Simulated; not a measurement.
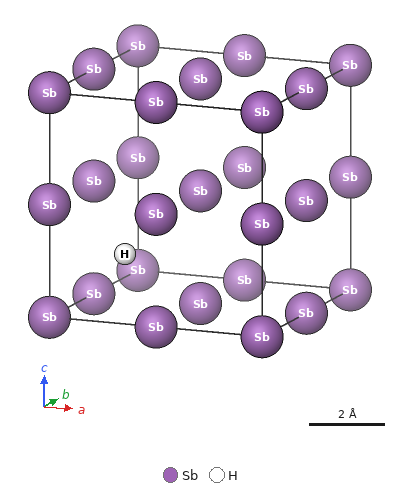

**Figure 1.** The structure (ball-and-stick view of the cell of the calculation, seen slightly off an axis).

Single-point calculation, with input and output: Sb$_{8}$H

The run: single-point calculation of Sb$_{8}$H (Pm-3m, 9 atoms in the cell). Method and program: DFT, PBE, plane waves, PAW, no spin polarisation.

The structure derives from an entry of the Crystallography Open Database.

### Input file
```yaml
crystal:
  lattice:
    - [6.2210341163, 0.0, 0.0]
    - [0.0, 6.2210341163, 0.0]
    - [0.0, 0.0, 6.2210341163]
  atoms:
    - { symbol: Sb, position: [-0.0008761748, -0.0008761748, -0.0008761748] }
    - { symbol: Sb, position: [-0.0008761748, -0.0008761748, 0.5008761748] }
    - { symbol: Sb, position: [-0.0008761748, 0.5008761748, -0.0008761748] }
    - { symbol: Sb, position: [-0.0008761748, 0.5008761748, 0.5008761748] }
    - { symbol: Sb, position: [0.5008761748, -0.0008761748, -0.0008761748] }
    - { symbol: Sb, position: [0.5008761748, -0.0008761748, 0.5008761748] }
    - { symbol: Sb, position: [0.5008761748, 0.5008761748, -0.0008761748] }
    - { symbol: Sb, position: [0.5008761748, 0.5008761748, 0.5008761748] }
    - { symbol: H, position: [0.25, 0.25, 0.25] }
basis:
  ecutwfc: 420
  xc_grid: 4
kpoints:
  mp_grid: { grid: [6, 6, 6] }
hamiltonian:
  xc: pbe
scf:
  occupations: { method: fermi_dirac, width: 0.025 }
  algorithm: density_mixing
output:
  forces: true
  eigenvalues: true
  stress: true
```

Run on 2 threads of INTEL XEON PLATINUM @ 2.10GHz (Emerald Rapids), 24 GiB of memory available, shared host.

Launched with:
```bash
dft run input.yaml --threads 2 --pin off --max-ram 5120MiB --backend cpu --events-out ev --progress --plain --runs-dir out
```

### The program's output
```
Engine: dft, x86_64-unknown-linux-gnu
Pseudopotentials: kind: paw
Pseudopotential: Sb, paw, valence charge 15, recommended cutoff 420 eV (normal), Sb.paw
Pseudopotential: H, paw, valence charge 1, recommended cutoff 420 eV (normal), H.paw
Functional definition: PBE
  parameter kappa = 0.804
  parameter beta = 0.06672455060314922
  exchange = pbe_x(kappa = kappa, mu = beta*pi^2/3)
  correlation = pbe_c(beta = beta)
Crystal: 9 atoms, lattice volume = 240.762 Å³
Basis set: ecut = 420 eV, 4729 PW (Γ), exchange–correlation on 180×180×180 points (64 copies of the dense FFT grid, shifted against one another)
Bands: 73, of which v1, the nominal top of the filled ones, is band 61 counted from 1 (60 counted from 0)
Symmetry: 48 space group operations
Space group: Pm-3m (ITA 221), of the structure as read, at distance tolerance 6.2e-5 Å
k-points: 20 of 216
Non-local potential: Sb, projectors of the file, l = 0: 2, l = 1: 2, l = 2: 2, l = 3: 2
Non-local potential: H, projectors of the file, l = 0: 2, l = 1: 1
PAW form: soft (Blöchl's): semilocal exchange-correlation on the pseudo side does not see the compensation charge
PAW one-centre angular grid: Sb, 590 points (default); XC on 64 Gauss nodes
PAW one-centre angular grid: H, 110 points (default); XC on 64 Gauss nodes
Initial density: superposition of atomic densities (neutral atoms: chi_scale 0, normalization atom), corrected by the library's trained network
Initial wavefunctions: pseudopotential atomic-orbital guess
Functional: x = pbe(κ = 0.804, μ = 0.2195149727645171), c = pbe(β = 0.06672455060314922)
SCF iter   1: F=—  HF=-51889.671182 eV  |F-HF|=—  |Δ(HF+E_count)|=         —  Δρ=4.15e-3  dr2=7.29e-2  ethr=1.77e-3  ⟨swp⟩=6.5  Hψ=5540  notcnv=0  defer=1
preconditioner: auto → Resta (q_TF=auto, 2.433 Å⁻¹)  ε∞=4.9  [insulator: Δε(μ)=0.095 eV  Ē_g=7.794 eV  σ=0.025 eV  W_gap=0.74  n_scr=56 (ndim 8)  ℏωp=15.3 eV  f_vac=0.002  D(μ)=3.04/eV (n_scr^D=18)  ε∞_Penn≈4.9]
SCF iter   2: F=—  HF=-51889.651245 eV  |F-HF|=—  |Δ(HF+E_count)|=   1.99e-2  Δρ=8.65e-4  dr2=3.59e-3  ethr=6.02e-5  ⟨swp⟩=2.9  Hψ=2295  notcnv=0  defer=66
SCF iter   3: F=—  HF=-51889.650603 eV  |F-HF|=—  |Δ(HF+E_count)|=   6.42e-4  Δρ=3.53e-4  dr2=3.42e-4  ethr=2.97e-6  ⟨swp⟩=3.0  Hψ=2744  notcnv=0  defer=66
SCF iter   4: F=—  HF=-51889.650674 eV  |F-HF|=—  |Δ(HF+E_count)|=   7.09e-5  Δρ=1.54e-4  dr2=6.61e-5  ethr=2.83e-7  ⟨swp⟩=2.0  Hψ=1646  notcnv=0  defer=66
SCF iter   5: F=—  HF=-51889.650650 eV  |F-HF|=—  |Δ(HF+E_count)|=   2.47e-5  Δρ=2.57e-5  dr2=2.15e-6  ethr=5.46e-8  ⟨swp⟩=2.0  Hψ=1801  notcnv=0  defer=66
SCF iter   6: F=—  HF=-51889.650651 eV  |F-HF|=—  |Δ(HF+E_count)|=   1.15e-6  Δρ=8.37e-6  dr2=2.63e-7  ethr=1.78e-9  ⟨swp⟩=2.0  Hψ=1809  notcnv=0  defer=66
SCF iter   7: F=-51889.650651 eV  HF=-51889.650651 eV  |F-HF|=3.06e-9  |Δ(HF+E_count)|=   1.69e-7  Δρ=2.57e-6  dr2=2.70e-8  ethr=8.26e-11  ⟨swp⟩=10.0  Hψ=5789  notcnv=0
SCF 1 converged in 7 iterations: F = -51889.650651 eV  dr2 = 2.70e-8
  greatest PAW one-centre occupation: 0.996 electrons in one spin orbital (limit 2), on the Sb atom at site 4 (counted from 0), in its partial waves of l = 2
```

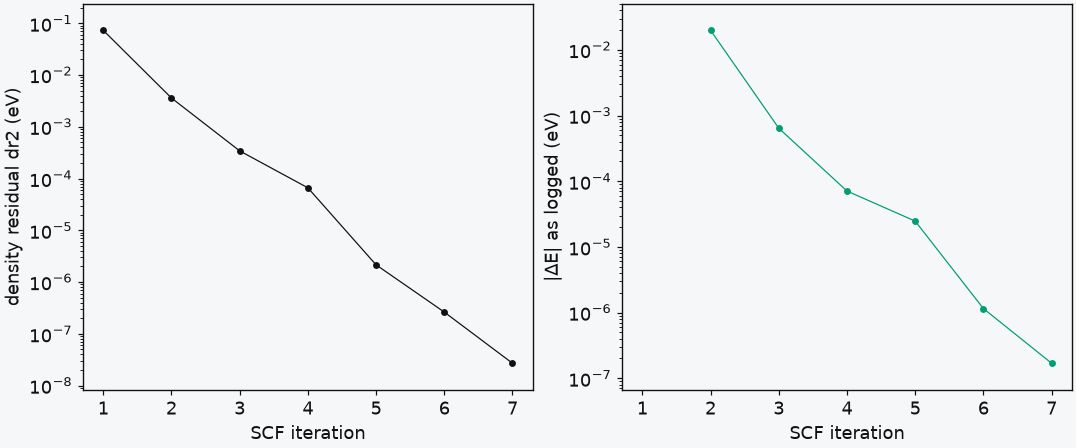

**Figure 2.** Convergence of the self-consistent field: density residual dr2 and size of the energy change against the SCF iteration. The residual falls at every step.

```
SCF converged after 7 iterations
Free energy (F): -51889.650651 eV
Harris-Foulkes:  -51889.650651 eV  (|F-HF|=3.06e-9)
Internal energy: -51889.643323 eV  (E = F + TS)
E sigma→0 (E₀):  -51889.646987 eV
Entropy (-TS):   -0.007328 eV (-0.814 meV/atom)
Fermi energy:    10.013340 eV
--- Per-component energies (eV) ---
  E_band       = -1338.571884
  E_kinetic    = 1663.980604
  E_local      = -12538.347922  (includes V_loc(G=0)·N_el)
  E_nonlocal   = 2896.998928
  E_hartree    = 5685.203024
  E_xc         = -1114.856069
  E_vxc        = -779.439643  (∫ρ·V_xc dr)
  E_paw        = -36601.132444  (= ΣΔE_a)
  E_vpaw       = -3952.161904  (= ΣTr[D̂ρ^β])
  E_aug_tail   = -0.000980  (compensation charges beyond the density's cutoff)
  E_ewald      = -11881.488465
  E_smearing   = -0.007328  (= −TS)
  E_closure    = 0.000000  (closes the sum)
  Σ components = -51889.650651   (vs F -51889.650651, Δ=0.00e0)
--- Forces (eV/Å), atoms counted from 1 ---
  atom   1  Sb     0.00770754     0.00770754     0.00770754
  atom   2  Sb     0.00770754     0.00770754    -0.00770754
  atom   3  Sb     0.00770754    -0.00770754     0.00770754
  atom   4  Sb     0.00770754    -0.00770754    -0.00770754
  atom   5  Sb    -0.00770754     0.00770754     0.00770754
  atom   6  Sb    -0.00770754     0.00770754    -0.00770754
  atom   7  Sb    -0.00770754    -0.00770754     0.00770754
  atom   8  Sb    -0.00770754    -0.00770754    -0.00770754
  atom   9  H     -0.00000000     0.00000000     0.00000000
  max |Σ_I F_I| component: 9.54e-18 eV/Å
--- Stress (GPa, compression-positive) ---
       -0.017708      -0.000000      -0.000000
        0.000000      -0.017708       0.000000
        0.000000       0.000000      -0.017708
  P = ⅓ Tr σ = -0.0177 GPa (-0.177 kbar)
--- Band table (eV; the first three rows and the last of 20) ---
  k-point 0: bands = ["-19.3044", "-19.3044", "-19.2977", "-19.2977", "-19.2977", "-19.2363", "-19.2256", "-19.2256", "-19.2241", "-19.2241", "-19.2241", "-19.2230", "-19.2230", "-19.2230", "-19.1792", "-19.1792", "-19.1792", "-19.1750", "-19.1750", "-19.1750", "-19.1724", "-19.1724", "-19.1724", "-19.1687", "-19.1687", "-19.1687", "-19.1508", "-19.1508", "-19.1508", "-19.1355", "-19.1318", "-19.1318", "-19.1318", "-19.1265", "-19.1265", "-19.0637", "-19.0637", "-19.0637", "-19.0608", "-19.0608", "-2.4977", "-0.0395", "-0.0395", "-0.0395", "2.4952", "2.4952", "2.4952", "3.5988", "4.3860", "4.3860", "5.3015", "6.3449", "6.3449", "6.3449", "6.4049", "6.4049", "6.4049", "8.2913", "8.2913", "8.2913", "9.0414", "12.1243", "12.1243", "13.1032", "13.1032", "13.1032", "14.6923", "14.6923", "14.6923", "14.7600", "15.0987", "15.0987", "15.0987"]
  k-point 1: bands = ["-19.3039", "-19.2981", "-19.2943", "-19.2902", "-19.2902", "-19.2340", "-19.2257", "-19.2257", "-19.2246", "-19.2239", "-19.2221", "-19.2206", "-19.2206", "-19.2124", "-19.1829", "-19.1778", "-19.1778", "-19.1773", "-19.1773", "-19.1760", "-19.1721", "-19.1705", "-19.1705", "-19.1702", "-19.1702", "-19.1659", "-19.1608", "-19.1475", "-19.1475", "-19.1376", "-19.1347", "-19.1347", "-19.1315", "-19.1294", "-19.1276", "-19.0719", "-19.0719", "-19.0715", "-19.0635", "-19.0610", "-2.3971", "-0.3543", "0.0612", "0.0612", "2.1555", "2.1555", "2.5979", "3.7958", "4.4813", "4.8117", "4.8665", "6.0633", "6.1957", "6.4669", "6.4669", "6.9508", "6.9508", "8.1031", "8.1031", "8.9678", "9.2847", "11.9221", "12.3289", "12.5338", "13.2023", "13.2023", "13.9859", "14.0263", "14.0263", "14.9099", "14.9099", "15.0796", "15.0796"]
  k-point 2: bands = ["-19.3027", "-19.2993", "-19.2715", "-19.2715", "-19.2668", "-19.2344", "-19.2344", "-19.2299", "-19.2261", "-19.2169", "-19.2124", "-19.2113", "-19.2113", "-19.1949", "-19.1863", "-19.1857", "-19.1857", "-19.1857", "-19.1835", "-19.1756", "-19.1756", "-19.1722", "-19.1722", "-19.1643", "-19.1638", "-19.1638", "-19.1582", "-19.1444", "-19.1425", "-19.1425", "-19.1371", "-19.1368", "-19.1368", "-19.1305", "-19.1298", "-19.1005", "-19.0929", "-19.0929", "-19.0630", "-19.0615", "-2.0990", "-0.9918", "0.3607", "0.3607", "1.4873", "1.4873", "2.9052", "4.1001", "4.1219", "4.7590", "5.4486", "5.7156", "6.0899", "6.7402", "6.7402", "7.6574", "7.6574", "8.3145", "8.3145", "9.3260", "10.3427", "10.4475", "12.0630", "12.0630", "12.8227", "13.4895", "13.4895", "13.5311", "13.6146", "14.2822", "14.4499", "14.4499", "15.4946"]
  k-point 19: bands = ["-19.1921", "-19.1921", "-19.1892", "-19.1892", "-19.1892", "-19.1883", "-19.1883", "-19.1883", "-19.1873", "-19.1873", "-19.1873", "-19.1854", "-19.1842", "-19.1842", "-19.1822", "-19.1822", "-19.1822", "-19.1822", "-19.1818", "-19.1818", "-19.1818", "-19.1816", "-19.1816", "-19.1816", "-19.1717", "-19.1717", "-19.1717", "-19.1711", "-19.1711", "-19.1711", "-19.1709", "-19.1709", "-19.1707", "-19.1707", "-19.1707", "-19.1695", "-19.1695", "-19.1695", "-19.1661", "-19.1661", "-0.0300", "0.1133", "0.1658", "0.1658", "0.1658", "0.2024", "0.2024", "0.2024", "7.3214", "9.2641", "9.2641", "9.2641", "9.2866", "9.2866", "9.3237", "9.3237", "9.3237", "9.3365", "9.3365", "9.3365", "9.4004", "9.4004", "9.4004", "9.4276", "9.4276", "10.0581", "10.1113", "10.1113", "10.1113", "10.1488", "10.1488", "10.1488", "14.1052"]
```

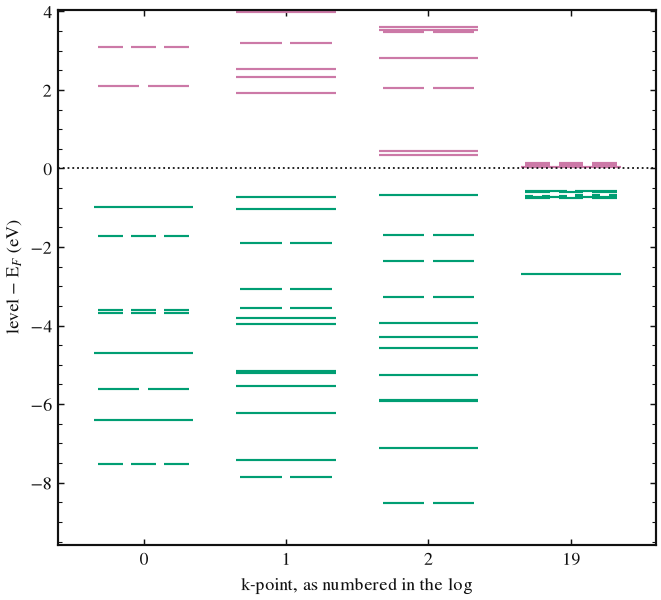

**Figure 3.** Kohn–Sham levels near the Fermi level (dotted) at the few k-points that the log prints; levels within 0.02 eV of each other stand side by side. The system is metallic on the full mesh.

### Summary

| quantity | value |
| --- | --- |
| outcome | converged |
| space group (tolerance 0.01 Å) | Pm-3m (221) |
| electrons treated | 121 |
| free energy | −51889.6507 eV |
| Fermi energy | 10.013 eV |
| gap on the k-point mesh | none (metallic) |
| pressure | −0.02 GPa |
| largest force (length of the vector) | 0.013 eV/Å |
| wall time | 6.4 s (CPU time 12 s) |
| peak memory | 0.9 GiB |

### Remarks

Settings chosen away from the usual ones: basis.xc_grid set to 4; scf.occupations.method set to fermi_dirac (from gaussian); scf.occupations.width set to 0.025 (from 0.1); scf.algorithm set to density_mixing.
